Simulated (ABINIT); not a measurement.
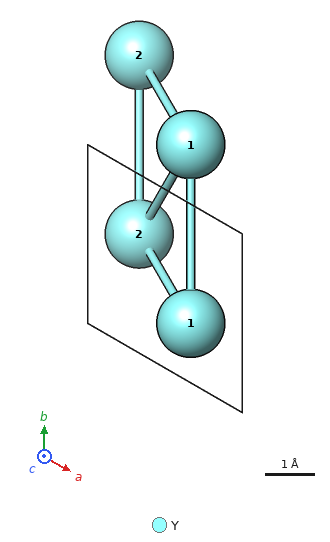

Fig. 1: The input geometry (ball-and-stick view of the cell of the calculation, repeated 1 × 2 × 1, along the c axis; atoms are numbered from 1 in the order of the input). Near neighbours in the crystal (not all of them lie inside the picture): Y has 12 Y at 3.54 to 3.66 Å.

Y: positron calculation (part 1 of 2)

System: Y (P6₃/mmc, 2 atoms in the cell).
Method: Kohn-Sham DFT of a periodic cell, PBE, JTH PAW PBE v2.0, no spin polarisation (ABINIT 10.8.3).

The structure derives from an entry of the Crystallography Open Database.

Input
```
# Datasets
ndtset 2

# Pseudopotentials
pp_dirpath "./"
pseudos "Y.GGA_PBE-JTH.xml"

# Structure
acell 3*1.0
rprim
     6.9246085517     0.0000000000     0.0000000000
    -3.4623042759     5.9968869116     0.0000000000
     0.0000000000     0.0000000000    10.7168116335
ntypat 1
znucl 39
natom 2
typat 1 1
chkprim 0
chksymtnons 0
tolsym 1.0e-6
xred
            2/3            1/3            3/4
            1/3            2/3            1/4

# Plane-wave basis
ecut 16.0
pawecutdg 32.0
ecutsm 0.5

# Exchange and correlation
ixc 11

# SCF cycle
nstep 80

# Output
iomode 3
prteig 0
prtebands 0
prtwf 0

# Dataset 1: electrons
kptopt1 1
ngkpt1 6 6 4
nshiftk1 1
shiftk1 0.0 0.0 0.0
nband1 15
occopt1 7
tsmear1 0.136 eV
tolvrs1 1.0e-10
prtden1 1

# Dataset 2: positron in the electrons' density
positron2 1
ixcpositron2 1
getden2 1
kptopt2 0
nkpt2 1
kpt2 0.0 0.0 0.0
nband2 1
occopt2 2
occ2 1.0
posocc2 1.0
toldfe2 1.0e-7
nline2 10
nnsclo2 2
optforces2 0
optstress2 0
prtden2 0
```

Run on 1 thread of Arm Neoverse V1, 24 GiB of memory available, shared host.

Run as:
```bash
abinit run.abi > log 2>&1
```

Output
```
.Version 10.8.3 of ABINIT
 DATASET    1 : space group P6_3/m m c (#194); Bravais hP (primitive hexag.)
================================================================================
 Values of the parameters that define the memory need for DATASET  1.
     intxc =       0    ionmov =       0      iscf =      17    lmnmax =      18
     lnmax =       6     mgfft =      40  mpssoang =       3    mqgrid =    3001
     natom =       2  nloc_mem =       2    nspden =       1   nspinor =       1
    nsppol =       1      nsym =      24    n1xccc =       1    ntypat =       1
    occopt =       7   xclevel =       2
       mpw =        1370          nfft =       29160          nkpt =          21
 PAW method is used; the additional fine FFT grid is defined by:
   mgfftf=        60    nfftf =     77760
================================================================================
================================================================================

 DATASET    2 : space group P6_3/m m c (#194); Bravais hP (primitive hexag.)
================================================================================
 Values of the parameters that define the memory need for DATASET  2.
     intxc =       0    ionmov =       0      iscf =      17    lmnmax =      18
     lnmax =       6     mgfft =      40  mpssoang =       3    mqgrid =    3001
     natom =       2  nloc_mem =       2    nspden =       1   nspinor =       1
    nsppol =       1      nsym =      24    n1xccc =       1    ntypat =       1
    occopt =       2   xclevel =       2
       mpw =         688          nfft =       29160          nkpt =           1
 PAW method is used; the additional fine FFT grid is defined by:
   mgfftf=        60    nfftf =     77760
================================================================================
================================================================================

--------------------------------------------------------------------------------
------------- Echo of variables that govern the present computation ------------
--------------------------------------------------------------------------------
 -outvars: echo values of preprocessed input variables --------
            acell      1.0000000000E+00  1.0000000000E+00  1.0000000000E+00 Bohr
              amu      8.89058500E+01
          chkprim           0
      chksymtnons           0
             ecut      1.60000000E+01 Hartree
           ecutsm      5.00000000E-01 Hartree
           getden1          0
           getden2          1
              ixc          11
           jdtset        1    2
           kptopt1          1
           kptopt2          0
         kptrlatt        6    0    0      0    6    0      0    0    4
          kptrlen1     4.15476513E+01
          kptrlen2     3.00000000E+01
            natom           2
            nband1         15
            nband2          1
           ndtset           2
            ngfft          27      27      40
          ngfftdg          36      36      60
             nkpt1         21
             nkpt2          1
            nline1          4
            nline2         10
           nnsclo1          0
           nnsclo2          2
            nstep          80
             nsym          24
           ntypat           1
           occopt1          7
           occopt2          2
        optforces1          2
        optforces2          0
        optstress1          1
        optstress2          0
        pawecutdg      3.20000000E+01 Hartree
         positron1          0
         positron2          1
           prtden1          1
           prtden2          0
        prtebands           0
           prteig           0
            prtwf           0
            rprim      6.9246085517E+00  0.0000000000E+00  0.0000000000E+00
                      -3.4623042759E+00  5.9968869116E+00  0.0000000000E+00
                       0.0000000000E+00  0.0000000000E+00  1.0716811634E+01
           shiftk1     0.00000000E+00  0.00000000E+00  0.00000000E+00
           shiftk2     5.00000000E-01  5.00000000E-01  5.00000000E-01
          spgroup         194
           toldfe1     0.00000000E+00 Hartree
           toldfe2     1.00000000E-07 Hartree
           tolsym      1.00000000E-06
           tolvrs1     1.00000000E-10
           tolvrs2     0.00000000E+00
           tsmear1     4.99790782E-03 Hartree
           tsmear2     1.00000000E-02 Hartree
            typat      1  1
           useylm           1
           xangst      1.8321725187E+00  1.0578052959E+00  4.2533193646E+00
                      -1.7639341205E-11  2.1156105919E+00  1.4177731215E+00
            xcart      3.4623042758E+00  1.9989623039E+00  8.0376087251E+00
                      -3.3333523919E-11  3.9979246077E+00  2.6792029084E+00
             xred      6.6666666667E-01  3.3333333333E-01  7.5000000000E-01
                       3.3333333333E-01  6.6666666667E-01  2.5000000000E-01
            znucl       39.00000

================================================================================

 chkinp: Checking input parameters for consistency, jdtset=   1.

 chkinp: Checking input parameters for consistency, jdtset=   2.

================================================================================
== DATASET  1 ==================================================================

--- !DatasetInfo
iteration_state: {dtset: 1, }
dimensions: {natom: 2, nkpt: 21, mband: 15, nsppol: 1, nspinor: 1, nspden: 1, mpw: 1370, }
cutoff_energies: {ecut:  16.0, pawecutdg:  32.0, }
electrons: {nelect:   2.20000000E+01, charge:   0.00000000E+00, occopt:   7.00000000E+00, tsmear:   4.99790782E-03, }
meta: {optdriver: 0, ionmov: 0, optcell: 0, iscf: 17, paral_kgb: 0, }
...

 Exchange-correlation functional for the present dataset will be:
  GGA: Perdew-Burke-Ernzerhof functional - ixc=11
  J.P.Perdew, K.Burke, M.Ernzerhof, PRL 77, 3865 (1996)

 Real(R)+Recip(G) space primitive vectors, cartesian coordinates (Bohr,Bohr^-1):
 R(1)=  6.9246086  0.0000000  0.0000000  G(1)=  0.1444125  0.0833766  0.0000000
 R(2)= -3.4623043  5.9968869  0.0000000  G(2)=  0.0000000  0.1667532  0.0000000
 R(3)=  0.0000000  0.0000000 10.7168116  G(3)=  0.0000000  0.0000000  0.0933113
 Unit cell volume ucvol=  4.4502733E+02 bohr^3
 Angles (23,13,12)=  9.00000000E+01  9.00000000E+01  1.20000000E+02 degrees

 Coarse grid specifications (used for wave-functions):

 getcut: wavevector=  0.0000  0.0000  0.0000  ngfft=  27  27  40
         ecut(hartree)=     16.000   => boxcut(ratio)=   2.07286

 Fine grid specifications (used for densities):

 getcut: wavevector=  0.0000  0.0000  0.0000  ngfft=  36  36  60
         ecut(hartree)=     32.000   => boxcut(ratio)=   2.04158

--- Pseudopotential description ------------------------------------------------
- pspini: atom type   1  psp file is ./Y.GGA_PBE-JTH.xml
 Pseudopotential format is: paw10
 basis_size (lnmax)=  6 (lmn_size= 18), orbitals=   0   0   1   1   2   2
 Spheres core radius: rc_sph= 2.22006614
 Shapefunction is BESSEL type: shapef(r,l)=aa(1,l)*jl(q(1,l)*r)+aa(2,l)*jl(q(2,l)*r)
 Radius for shape functions =  1.86063522
 Compensation charge density is not taken into account in XC energy/potential

   6.63659257E+02                                ecore*ucvol(ha*bohr**3)
--------------------------------------------------------------------------------

================================================================================

--- !BeginCycle
iteration_state: {dtset: 1, }
solver: {iscf: 17, nstep: 80, nline: 4, wfoptalg: 10, }
tolerances: {tolvrs: 1.00E-10, }
...

     iter   Etot(hartree)      deltaE(h)  residm     nres2
 ETOT  1  -77.304306108843    -7.730E+01 3.415E-01 7.703E-01
 ETOT  2  -77.425358447918    -1.211E-01 1.649E-02 1.414E-01
 ETOT  3  -77.425435112753    -7.666E-05 8.236E-04 4.362E-02
 ETOT  4  -77.425454676926    -1.956E-05 1.818E-03 1.127E-03
 ETOT  5  -77.425455868203    -1.191E-06 1.878E-04 5.401E-06
 ETOT  6  -77.425455896367    -2.816E-08 3.360E-04 8.959E-07
 ETOT  7  -77.425455902913    -6.546E-09 4.820E-05 2.971E-08
 ETOT  8  -77.425455904091    -1.178E-09 4.957E-05 3.658E-09
 ETOT  9  -77.425455904110    -1.873E-11 1.805E-05 3.497E-10
 ETOT 10  -77.425455904114    -3.965E-12 2.313E-05 1.208E-11

 At SCF step   10       nres2   =  1.21E-11 < tolvrs=  1.00E-10 =>converged.

 Cartesian components of stress tensor (hartree/bohr^3)
  sigma(1 1)=  1.16360444E-06  sigma(3 2)=  0.00000000E+00
  sigma(2 2)=  1.16361052E-06  sigma(3 1)=  0.00000000E+00
  sigma(3 3)= -8.68805128E-07  sigma(2 1)=  2.79491667E-14

--- !ResultsGS
iteration_state: {dtset: 1, }
comment   : Summary of ground state results
lattice_vectors:
- [  6.9246086,   0.0000000,   0.0000000, ]
- [ -3.4623043,   5.9968869,   0.0000000, ]
- [  0.0000000,   0.0000000,  10.7168116, ]
lattice_lengths: [   6.92461,    6.92461,   10.71681, ]
lattice_angles: [ 90.000,  90.000, 120.000, ] # degrees, (23, 13, 12)
lattice_volume:   4.4502733E+02
convergence: {deltae: -3.965E-12, res2:  1.208E-11, residm:  2.313E-05, diffor: null, }
etotal    :  -7.74254559E+01
entropy   :   0.00000000E+00
fermie    :   2.75535578E-01
cartesian_stress_tensor: # hartree/bohr^3
- [  1.16360444E-06,   2.79491667E-14,   0.00000000E+00, ]
- [  2.79491667E-14,   1.16361052E-06,   0.00000000E+00, ]
- [  0.00000000E+00,   0.00000000E+00,  -8.68805128E-07, ]
pressure_GPa:  -1.4303E-02
xred      :
- [  6.6667E-01,   3.3333E-01,   7.5000E-01,  Y]
- [  3.3333E-01,   6.6667E-01,   2.5000E-01,  Y]
cartesian_forces: # hartree/bohr
- [ -6.22162585E-28,  -3.59205736E-28,  -0.00000000E+00, ]
- [  6.22162585E-28,   3.59205736E-28,  -0.00000000E+00, ]
force_length_stats: {min:   7.18411472E-28, max:   7.18411472E-28, mean:   7.18411472E-28, }
...

 Integrated electronic density in atomic spheres:
 ------------------------------------------------
 Atom  Sphere_radius  Integrated_density
    1        2.22007          8.04999938
    2        2.22007          8.04999938

================================================================================

 ----iterations are completed or convergence reached----

 Mean square residual over all n,k,spin=   16.456E-08; max=  23.130E-06
 reduced coordinates (array xred) for    2 atoms
       0.666666666667      0.333333333333      0.750000000000
       0.333333333333      0.666666666667      0.250000000000
 rms dE/dt=  3.5177E-27; max dE/dt=  8.6165E-27; dE/dt below (all hartree)
    1       0.000000000000      0.000000000000      0.000000000000
    2       0.000000000000      0.000000000000      0.000000000000

 cartesian coordinates (angstrom) at end:
    1      1.83217251874005     1.05780529594277     4.25331936460576
    2     -0.00000000001764     2.11561059188554     1.41777312153525

 cartesian forces (hartree/bohr) at end:
    1     -0.00000000000000    -0.00000000000000    -0.00000000000000
    2      0.00000000000000     0.00000000000000    -0.00000000000000
 frms,max,avg= 4.1477506E-28 6.2216259E-28   0.000E+00  0.000E+00  0.000E+00 h/b
```
